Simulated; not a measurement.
## Eu$_{2}$PI: geometry relaxation (part 1 of 2)

System: Eu$_{2}$PI (R-3m, 4 atoms in the cell).
Method: DFT PBEsol+U, scalar-relativistic, plane waves, PAW, Ueff = 6 eV on Eu f, spin-polarised.

The structure derives from an entry of the Crystallography Open Database.

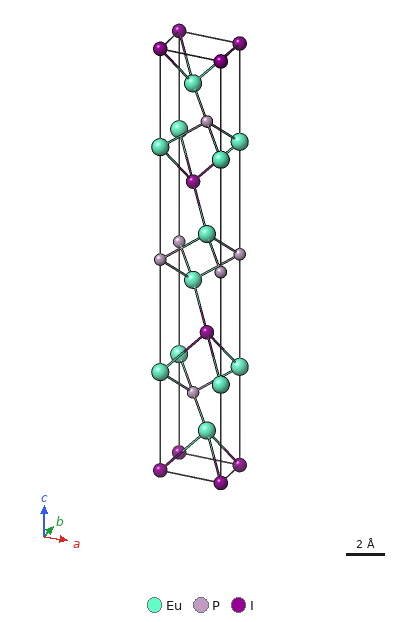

*The input geometry (ball-and-stick view of the cell 3 times as large as that of the calculation, set on its symmetry axes, seen slightly off an axis). An atom can appear more than once, as a periodic image.*

Near neighbours in the periodic cell (some may lie outside the picture): Eu has 3 I at 3.40 Å and 3 P at 2.94 Å; P has 6 Eu at 2.94 Å; I has 6 Eu at 3.40 Å.

Input
```yaml
crystal:
  lattice:
    - [2.186999165, 1.2626645566, 7.5952162323]
    - [-2.186999165, 1.2626645566, 7.5952162323]
    - [0.0, -2.5253291132, 7.5952162323]
  atoms:
    - { symbol: Eu, position: [0.2331067463, 0.2331067463, 0.2331067463], spin: 7.54 }
    - { symbol: Eu, position: [0.7668932537, 0.7668932537, 0.7668932537], spin: 7.54 }
    - { symbol: P, position: [0.5, 0.5, 0.5], spin: -0.11 }
    - { symbol: I, position: [0.0, 0.0, 0.0] }
basis:
  ecutwfc: 420
kpoints:
  mp_grid: { grid: [9, 9, 9] }
hamiltonian:
  xc: pbesol
  hubbard: { sites: [{ species: Eu, l: f, u_eff: 6.0 }] }
scf:
  occupations: { method: gaussian, width: 0.02 }
  lower_state_search: "off"
output:
  forces: true
  stress: true
  eigenvalues: true
  populations: true
  hubbard: { sites: [{ species: Eu, l: f }] }
magnetization:
  spin_polarized: true
relax:
  adjacent_minimum: "off"
  f_tol: 0.005
  max_steps: 80
  cell: { stress_tol: 0.05 }
```

Hardware: 8 threads of AMD EPYC (Zen 5), 32 GiB of memory available, shared host.

Command:
```bash
dft run input.yaml --threads 8 --pin off --max-ram 14336MiB --backend cpu --events-out ev --progress --plain --runs-dir out
```

Output
```
basis.fft_grid_basis auto: the FFT boxes are laid along the combinations [[1, 0, -1], [0, 1, -1], [0, 0, 1]] of the cell's own vectors, 4.374, 4.374 and 8.004 Å long. The dense box has 30×30×54 points. Along the cell's own vectors, as sized, it would have 54×54×54, 3.24 times as many. Of the 12 symmetry operations that the crystal satisfies within crystal.symmetry.tolerance (time reversal apart; of a slab, those that keep its plane) the dense box along the cell's own vectors carries 12, and the one as laid loses 8 of those. basis.fft_grid_basis: typed keeps the cell's own vectors: state it where this run's energies or levels are differenced outside the engine with another run's, or held beside a run that keeps those vectors.
Eu: projections on atomic orbitals take those of the free atom [Kr 4d10] 4f7 5s2 5p6 5d0 6s2, of charge +0.00 (hamiltonian.pseudopotentials.projection_atoms); the dataset's partial waves leave at most 1.0e-3 of an orbital's norm unspanned inside its sphere
P: projections on atomic orbitals take those of the free atom [Ne] 3s2 3p3, of charge +0.00 (hamiltonian.pseudopotentials.projection_atoms); the dataset's partial waves leave at most 1.0e-7 of an orbital's norm unspanned inside its sphere
I: projections on atomic orbitals take those of the free atom [Kr] 4d10 5s2 5p5, of charge +0.00 (hamiltonian.pseudopotentials.projection_atoms); the dataset's partial waves leave at most 9.4e-6 of an orbital's norm unspanned inside its sphere
Engine: dft, x86_64-unknown-linux-gnu
Pseudopotentials: kind: paw
Pseudopotential: Eu, paw, valence charge 17, recommended cutoff 420 eV (normal), Eu.paw
Pseudopotential: P, paw, valence charge 5, recommended cutoff 420 eV (normal), P.paw
Pseudopotential: I, paw, valence charge 17, recommended cutoff 420 eV (normal), I.paw
Functional definition: PBEsol
  exchange = pbesol_x
  correlation = pbesol_c
Crystal: 4 atoms, lattice volume = 125.843 Å³
Basis set: ecut = 420 eV, 2497 PW (Γ), FFT grids on a1−a3, a2−a3, a3, exchange–correlation on 60×60×108 points (8 copies of the dense FFT grid, shifted against one another)
Bands: 43, of which v1, the nominal top of the filled ones, is band 28 counted from 1 (27 counted from 0)
Symmetry: 12 space group operations
Space group: R-3m (ITA 166), of the structure as read, at distance tolerance 5.0e-5 Å
Magnetic group: BNS 166.97 (UNI 1327), of the structure as read, at distance tolerance 5.0e-5 Å
k-points: 85 of 729
Non-local potential: Eu, projectors of the file, l = 0: 3, l = 1: 2, l = 2: 2, l = 3: 3
Non-local potential: P, projectors of the file, l = 0: 2, l = 1: 2, l = 2: 2
Non-local potential: I, projectors of the file, l = 0: 2, l = 1: 2, l = 2: 2, l = 3: 2
PAW form: soft (Blöchl's): semilocal exchange-correlation on the pseudo side does not see the compensation charge
PAW frozen core: Eu, regenerated for the run's functional, and the local potential with it (the file was generated under x = pbe(κ = 0.804, μ = 0.2195149727645171), c = pbe(β = 0.06672455060314922))
PAW frozen core: P, regenerated for the run's functional, and the local potential with it (the file was generated under x = pbe(κ = 0.804, μ = 0.2195149727645171), c = pbe(β = 0.06672455060314922))
PAW frozen core: I, regenerated for the run's functional, and the local potential with it (the file was generated under x = pbe(κ = 0.804, μ = 0.2195149727645171), c = pbe(β = 0.06672455060314922))
PAW one-centre angular grid: Eu, 590 points (default); XC on 64 Gauss nodes
PAW one-centre angular grid: P, 110 points (default); XC on 64 Gauss nodes
PAW one-centre angular grid: I, 590 points (default); XC on 64 Gauss nodes
Initial density: superposition of atomic densities (chi_scale 0.1, normalization cell)
Starting moments: Σ|m| = 15.19 μB on 3 of 4 sites
Initial wavefunctions: pseudopotential atomic-orbital guess
Functional: x = pbesol(κ = 0.804, μ = 0.12345679012345678), c = pbesol(β = 0.046)
SCF iter   1: F=—  HF=-25504.101655 eV  |F-HF|=—  |Δ(HF+E_count)|=         —  Δρ=2.47e-1 (↑2.47e-1 ↓1.84e-1)  dr2=9.14e0  dr2_m=5.33e1  M=14.000 μB ∫|m|=14.680 μB  β_m=0.30  ethr=3.10e-3  ⟨swp⟩=7.1  Hψ=32098  notcnv=0
preconditioner: auto → Resta (q_TF=auto, 2.384 Å⁻¹)  ε∞=3.8  [insulator: Δε(μ)=0.479 eV  Ē_g=12.813 eV  σ=0.020 eV  W_gap=1.00  n_scr=28 (ndim 8)  ℏωp=21.5 eV  f_vac=0.000  D(μ)=0.00/eV (n_scr^D=0)  ε∞_Penn≈3.8]
spin=Collinear: Resta preconditioning applied to the charge; magnetization (m = ρ↑ − ρ↓) channel mixes plain (no charge-response kernel on spin).
SCF iter   2: F=—  HF=-25504.981529 eV  |F-HF|=—  |Δ(HF+E_count)|=   8.80e-1  Δρ=1.63e-1 (↑1.63e-1 ↓1.31e-1)  dr2=3.30e0  dr2_m=2.48e1  M=14.000 μB ∫|m|=14.554 μB  β_m=0.30  ethr=3.10e-3  ⟨swp⟩=4.3  Hψ=17619  notcnv=0  defer=723
SCF iter   3: F=—  HF=-25505.449262 eV  |F-HF|=—  |Δ(HF+E_count)|=   4.68e-1  Δρ=9.85e-2 (↑9.43e-2 ↓9.85e-2)  dr2=2.59e-1  dr2_m=1.07e1  M=14.000 μB ∫|m|=14.465 μB  β_m=1.00  ethr=3.10e-3  ⟨swp⟩=6.4  Hψ=22444  notcnv=0  defer=699
SCF iter   4: F=—  HF=-25502.617709 eV  |F-HF|=—  |Δ(HF+E_count)|=    2.83e0  Δρ=1.84e-2 (↑1.84e-2 ↓7.49e-3)  dr2=2.04e-1  dr2_m=1.85e-1  M=14.000 μB ∫|m|=14.373 μB  β_m=0.30  ethr=4.63e-4  ⟨swp⟩=5.9  Hψ=18995  notcnv=0  defer=709
SCF iter   5: F=—  HF=-25504.650354 eV  |F-HF|=—  |Δ(HF+E_count)|=    2.03e0  Δρ=5.14e-3 (↑3.87e-3 ↓5.14e-3)  dr2=2.71e-2  dr2_m=1.93e-2  M=14.000 μB ∫|m|=14.334 μB  β_m=0.30  ethr=3.64e-4  ⟨swp⟩=6.5  Hψ=20509  notcnv=0  defer=758
Mixer restart at iter 5: flushing history
spin-set hold released at iteration 5 (site moments contracting): the magnetisation degrees of freedom join the quasi-Newton model from the next iteration; the mixer history was flushed
SCF iter   6: F=—  HF=-25505.615984 eV  |F-HF|=—  |Δ(HF+E_count)|=   9.66e-1  Δρ=2.64e-3 (↑2.08e-3 ↓2.64e-3)  dr2=1.14e-2  dr2_m=4.53e-3  M=14.000 μB ∫|m|=14.317 μB  β_m=0.63  ethr=4.84e-5  ⟨swp⟩=4.8  Hψ=16124  notcnv=0  defer=758
SCF iter   7: F=—  HF=-25506.505039 eV  |F-HF|=—  |Δ(HF+E_count)|=   8.89e-1  Δρ=1.90e-3 (↑1.90e-3 ↓7.97e-4)  dr2=1.72e-3  dr2_m=1.99e-3  M=14.000 μB ∫|m|=14.280 μB  β_m=0.74  ethr=2.03e-5  ⟨swp⟩=6.5  Hψ=17506  notcnv=0  defer=788
SCF iter   8: F=—  HF=-25506.506511 eV  |F-HF|=—  |Δ(HF+E_count)|=   1.47e-3  Δρ=4.65e-4 (↑4.65e-4 ↓3.59e-4)  dr2=7.46e-4  dr2_m=3.20e-5  M=14.000 μB ∫|m|=14.279 μB  β_m=0.67  ethr=3.08e-6  ⟨swp⟩=3.8  Hψ=13865  notcnv=0  defer=753
SCF iter   9: F=—  HF=-25506.506289 eV  |F-HF|=—  |Δ(HF+E_count)|=   2.22e-4  Δρ=3.78e-4 (↑3.78e-4 ↓1.42e-4)  dr2=1.23e-4  dr2_m=6.68e-5  M=14.000 μB ∫|m|=14.276 μB  β_m=0.68  ethr=1.33e-6  ⟨swp⟩=3.6  Hψ=13934  notcnv=0  defer=746
SCF iter  10: F=—  HF=-25506.506291 eV  |F-HF|=—  |Δ(HF+E_count)|=   1.84e-6  Δρ=6.50e-5 (↑6.50e-5 ↓4.58e-5)  dr2=1.39e-5  dr2_m=1.73e-6  M=14.000 μB ∫|m|=14.275 μB  β_m=0.84  ethr=2.19e-7  ⟨swp⟩=2.4  Hψ=11018  notcnv=0  defer=738
SCF iter  11: F=—  HF=-25506.506297 eV  |F-HF|=—  |Δ(HF+E_count)|=   6.06e-6  Δρ=1.29e-5 (↑1.29e-5 ↓7.28e-6)  dr2=9.43e-7  dr2_m=2.71e-8  M=14.000 μB ∫|m|=14.275 μB  β_m=0.77  ethr=2.48e-8  ⟨swp⟩=2.0  Hψ=9699  notcnv=0  defer=738
iter 12 did not close the SCF: its close was put off until two iterations running show no level that it waits for move by more than its bar (scf_convergence_deferred on its scf_iter line)
SCF iter  12: F=-25506.506297 eV  HF=-25506.506297 eV  |F-HF|=1.83e-8  |Δ(HF+E_count)|=   7.38e-8  Δρ=3.00e-6 (↑1.95e-6 ↓3.00e-6)  dr2=2.31e-8  dr2_m=1.57e-9  M=14.000 μB ∫|m|=14.275 μB  β_m=0.89  ethr=1.79e-10  ⟨swp⟩=19.8  Hψ=56855  notcnv=0
iter 13 did not close the SCF: its close was put off until two iterations running show no level that it waits for move by more than its bar (scf_convergence_deferred on its scf_iter line)
SCF iter  13: F=-25506.506297 eV  HF=-25506.506297 eV  |F-HF|=3.17e-10  |Δ(HF+E_count)|=   2.24e-8  Δρ=5.94e-7 (↑5.66e-7 ↓5.94e-7)  dr2=1.34e-9  dr2_m=1.85e-10  M=14.000 μB ∫|m|=14.275 μB  β_m=0.94  ethr=4.13e-11  ⟨swp⟩=1.9  Hψ=19530  notcnv=0
SCF iter  14: F=-25506.506297 eV  HF=-25506.506297 eV  |F-HF|=1.46e-11  |Δ(HF+E_count)|=  7.06e-10  Δρ=2.31e-7 (↑2.31e-7 ↓1.12e-7)  dr2=1.83e-10  dr2_m=9.68e-12  M=14.000 μB ∫|m|=14.275 μB  ethr=2.40e-12  ⟨swp⟩=1.3  Hψ=17123  notcnv=0
SCF 1 converged in 14 iterations: F = -25506.506297 eV  dr2 = 1.83e-10
  greatest PAW one-centre occupation: 1.000 electrons in one spin orbital (limit 2), on the Eu atom at site 1 (counted from 0), in its partial waves of l = 0
relax step   1: F+E_penalty+E_count = -25506.50629718 eV  Δ(F+E_penalty+E_count) = +0.000e0 eV  max|allowed force component| = 5.954e-3 eV/Å  Δτ_max = 0.0000 Å  P = -0.020 GPa  Ω = 125.843 Å³  (14 SCF iters, dr2 threshold 1.00e-7 eV, accepted)
Crystal: 4 atoms, lattice volume = 125.770 Å³
Initial density: handed on by an earlier stage of this run
Starting moments: Σ|m| = 15.19 μB on 3 of 4 sites; this step starts from the density that it was given
Initial wavefunctions: those handed on with the density
iter 1 solved again at ethr=1.68e-7 eV; its pass at ethr=3.10e-3 eV (dr2=9.40e-5 eV) is discarded
SCF iter   1: F=—  HF=-25506.505612 eV  |F-HF|=—  |Δ(HF+E_count)|=         —  Δρ=1.32e-3 (↑1.32e-3 ↓1.01e-3)  dr2=9.30e-5  dr2_m=1.56e-3  M=14.000 μB ∫|m|=14.275 μB  β_m=0.30  ethr=1.68e-7  ⟨swp⟩=3.3  Hψ=44824  notcnv=0
preconditioner: auto → Resta (q_TF=auto, 2.384 Å⁻¹)  ε∞=3.7  [insulator: Δε(μ)=0.567 eV  Ē_g=13.049 eV  σ=0.020 eV  W_gap=1.00  n_scr=28 (ndim 8)  ℏωp=21.5 eV  f_vac=0.007  D(μ)=0.00/eV (n_scr^D=0)  ε∞_Penn≈3.7]
spin=Collinear: Resta preconditioning applied to the charge; magnetization (m = ρ↑ − ρ↓) channel mixes plain (no charge-response kernel on spin).
SCF iter   2: F=—  HF=-25506.505949 eV  |F-HF|=—  |Δ(HF+E_count)|=   3.37e-4  Δρ=9.32e-4 (↑9.32e-4 ↓7.38e-4)  dr2=2.95e-5  dr2_m=8.01e-4  M=14.000 μB ∫|m|=14.275 μB  β_m=0.65  ethr=1.66e-7  ⟨swp⟩=2.0  Hψ=8623  notcnv=0
SCF iter   3: F=—  HF=-25506.506333 eV  |F-HF|=—  |Δ(HF+E_count)|=   3.84e-4  Δρ=4.23e-5 (↑3.02e-5 ↓4.23e-5)  dr2=4.80e-7  dr2_m=1.45e-6  M=14.000 μB ∫|m|=14.275 μB  β_m=0.69  ethr=5.27e-8  ⟨swp⟩=2.6  Hψ=11759  notcnv=0
SCF iter   4: F=—  HF=-25506.506332 eV  |F-HF|=—  |Δ(HF+E_count)|=   4.52e-7  Δρ=8.29e-6 (↑8.29e-6 ↓5.41e-6)  dr2=9.98e-8  dr2_m=3.23e-8  M=14.000 μB ∫|m|=14.275 μB  β_m=0.74  ethr=8.56e-10  ⟨swp⟩=2.1  Hψ=11230  notcnv=0
SCF iter   5: F=—  HF=-25506.506332 eV  |F-HF|=—  |Δ(HF+E_count)|=   1.14e-8  Δρ=6.59e-6 (↑6.59e-6 ↓2.09e-6)  dr2=6.27e-8  dr2_m=1.14e-8  M=14.000 μB ∫|m|=14.275 μB  β_m=0.63  ethr=1.78e-10  ⟨swp⟩=2.0  Hψ=11219  notcnv=0
SCF iter   6: F=—  HF=-25506.506332 eV  |F-HF|=—  |Δ(HF+E_count)|=   2.23e-8  Δρ=1.85e-6 (↑1.85e-6 ↓9.98e-7)  dr2=8.85e-9  dr2_m=8.43e-10  M=14.000 μB ∫|m|=14.275 μB  β_m=0.80  ethr=1.12e-10  ⟨swp⟩=2.0  Hψ=10113  notcnv=0
SCF iter   7: F=-25506.506332 eV  HF=-25506.506332 eV  |F-HF|=3.53e-10  |Δ(HF+E_count)|=  8.29e-10  Δρ=4.79e-7 (↑4.79e-7 ↓3.04e-7)  dr2=1.09e-9  dr2_m=4.28e-11  M=14.000 μB ∫|m|=14.275 μB  ethr=3.96e-12  ⟨swp⟩=7.5  Hψ=31757  notcnv=0
SCF 2 converged in 7 iterations: F = -25506.506332 eV  dr2 = 1.09e-9
relax step   2: F+E_penalty+E_count = -25506.50633230 eV  Δ(F+E_penalty+E_count) = -3.511e-5 eV  max|allowed force component| = 8.370e-3 eV/Å  Δτ_max = 0.0019 Å  P = -0.016 GPa  Ω = 125.770 Å³  energy of the carried Pulay correction = +3.131e-5 eV  (7 SCF iters, dr2 threshold 2.22e-9 eV, accepted)
iter 1 solved again at ethr=3.82e-8 eV; its pass at ethr=3.10e-3 eV (dr2=2.14e-5 eV) is discarded
SCF iter   1: F=—  HF=-25506.506191 eV  |F-HF|=—  |Δ(HF+E_count)|=         —  Δρ=6.06e-4 (↑6.06e-4 ↓4.63e-4)  dr2=2.11e-5  dr2_m=3.29e-4  M=14.000 μB ∫|m|=14.275 μB  β_m=0.30  ethr=3.82e-8  ⟨swp⟩=2.9  Hψ=42989  notcnv=0
preconditioner: auto → Resta (q_TF=auto, 2.384 Å⁻¹)  ε∞=3.7  [insulator: Δε(μ)=0.569 eV  Ē_g=13.049 eV  σ=0.020 eV  W_gap=1.00  n_scr=28 (ndim 8)  ℏωp=21.5 eV  f_vac=0.007  D(μ)=0.00/eV (n_scr^D=0)  ε∞_Penn≈3.7]
spin=Collinear: Resta preconditioning applied to the charge; magnetization (m = ρ↑ − ρ↓) channel mixes plain (no charge-response kernel on spin).
SCF iter   2: F=—  HF=-25506.506262 eV  |F-HF|=—  |Δ(HF+E_count)|=   7.12e-5  Δρ=4.27e-4 (↑4.27e-4 ↓3.37e-4)  dr2=6.04e-6  dr2_m=1.68e-4  M=14.000 μB ∫|m|=14.275 μB  β_m=0.65  ethr=3.77e-8  ⟨swp⟩=2.0  Hψ=8802  notcnv=0
SCF iter   3: F=—  HF=-25506.506342 eV  |F-HF|=—  |Δ(HF+E_count)|=   7.98e-5  Δρ=2.12e-5 (↑1.87e-5 ↓2.12e-5)  dr2=9.48e-8  dr2_m=4.36e-7  M=14.000 μB ∫|m|=14.275 μB  β_m=0.67  ethr=1.08e-8  ⟨swp⟩=2.6  Hψ=11828  notcnv=0
SCF iter   4: F=—  HF=-25506.506342 eV  |F-HF|=—  |Δ(HF+E_count)|=   3.05e-7  Δρ=6.48e-6 (↑6.48e-6 ↓2.97e-6)  dr2=4.87e-8  dr2_m=1.54e-8  M=14.000 μB ∫|m|=14.275 μB  β_m=0.62  ethr=1.69e-10  ⟨swp⟩=2.1  Hψ=11301  notcnv=0
SCF iter   5: F=—  HF=-25506.506342 eV  |F-HF|=—  |Δ(HF+E_count)|=   1.85e-8  Δρ=2.24e-6 (↑2.24e-6 ↓1.57e-6)  dr2=6.46e-9  dr2_m=2.52e-9  M=14.000 μB ∫|m|=14.275 μB  β_m=0.66  ethr=8.69e-11  ⟨swp⟩=2.0  Hψ=11194  notcnv=0
SCF iter   6: F=-25506.506342 eV  HF=-25506.506342 eV  |F-HF|=1.49e-10  |Δ(HF+E_count)|=  5.68e-10  Δρ=5.89e-7 (↑5.89e-7 ↓5.21e-7)  dr2=9.99e-10  dr2_m=1.72e-10  M=14.000 μB ∫|m|=14.275 μB  ethr=7.82e-12  ⟨swp⟩=6.6  Hψ=28426  notcnv=0
SCF 3 converged in 6 iterations: F = -25506.506342 eV  dr2 = 9.99e-10
relax step   3: F+E_penalty+E_count = -25506.50634203 eV  Δ(F+E_penalty+E_count) = -9.727e-6 eV  max|allowed force component| = 7.065e-4 eV/Å  Δτ_max = 0.0009 Å  P = -0.007 GPa  Ω = 125.770 Å³  energy of the carried Pulay correction = +3.150e-5 eV  (6 SCF iters, dr2 threshold 4.38e-9 eV, accepted)
Initial wavefunctions: pseudopotential atomic-orbital guess (no wavefunctions were taken with the density)
iter 1 solved again at ethr=6.24e-8 eV; its pass at ethr=3.10e-3 eV (dr2=3.49e-5 eV) is discarded
SCF iter   1: F=—  HF=-25506.506316 eV  |F-HF|=—  |Δ(HF+E_count)|=         —  Δρ=6.58e-7 (↑6.43e-7 ↓6.58e-7)  dr2=8.57e-10  dr2_m=2.13e-10  M=14.000 μB ∫|m|=14.275 μB  β_m=0.30  ethr=6.24e-8  ⟨swp⟩=6.5  Hψ=70152  notcnv=0
eigensolver tolerance schedule: the retry pair's looser diagonalisation over-reported the residual by 40771.39 of it (diagonalisation noise at 4.58 of the residual, at the tolerance the schedule requests for it); recorded, not acted on — ethr = c·dr2/N_el stays at c = 1.0e-1
spin=Collinear: Resta preconditioning applied to the charge; magnetization (m = ρ↑ − ρ↓) channel mixes plain (no charge-response kernel on spin).
SCF iter   2: F=—  HF=-25506.506315 eV  |F-HF|=—  |Δ(HF+E_count)|=   3.30e-7  Δρ=6.30e-7 (↑6.30e-7 ↓4.93e-7)  dr2=8.49e-10  dr2_m=1.76e-10  M=14.000 μB ∫|m|=14.275 μB  β_m=0.49  ethr=1.53e-12  ⟨swp⟩=4.4  Hψ=19382  notcnv=0
SCF iter   3: F=—  HF=-25506.506315 eV  |F-HF|=—  |Δ(HF+E_count)|=  1.60e-10  Δρ=3.39e-7 (↑3.39e-7 ↓2.63e-7)  dr2=3.29e-10  dr2_m=4.56e-11  M=14.000 μB ∫|m|=14.275 μB  β_m=0.74  ethr=1.52e-12  ⟨swp⟩=1.2  Hψ=7830  notcnv=0
SCF iter   4: F=-25506.506315 eV  HF=-25506.506315 eV  |F-HF|=3.64e-12  |Δ(HF+E_count)|=  8.37e-11  Δρ=5.19e-8 (↑5.19e-8 ↓4.97e-8)  dr2=2.13e-11  dr2_m=2.24e-13  M=14.000 μB ∫|m|=14.275 μB  ethr=1.00e-12  ⟨swp⟩=6.7  Hψ=33574  notcnv=0
SCF 4 converged in 4 iterations: F = -25506.506315 eV  dr2 = 2.13e-11
relax step   4: F+E_penalty+E_count = -25506.50631545 eV  Δ(F+E_penalty+E_count) = +2.658e-5 eV  max|allowed force component| = 7.150e-4 eV/Å  Δτ_max = 0.0000 Å  P = -0.007 GPa  Ω = 125.770 Å³  stress off target by 8.30e-3 GPa  SCF on the basis re-selected at this cell (its energy is not comparable with the rows above)  (4 SCF iters)
```

Timing: the PBEsol+U cell relaxation behind this (4 atoms in its input) took 15 s of wall time on 8 threads of AMD EPYC 9R45 (Zen 5). The machine was shared, so the time is rough. The program was a development build.
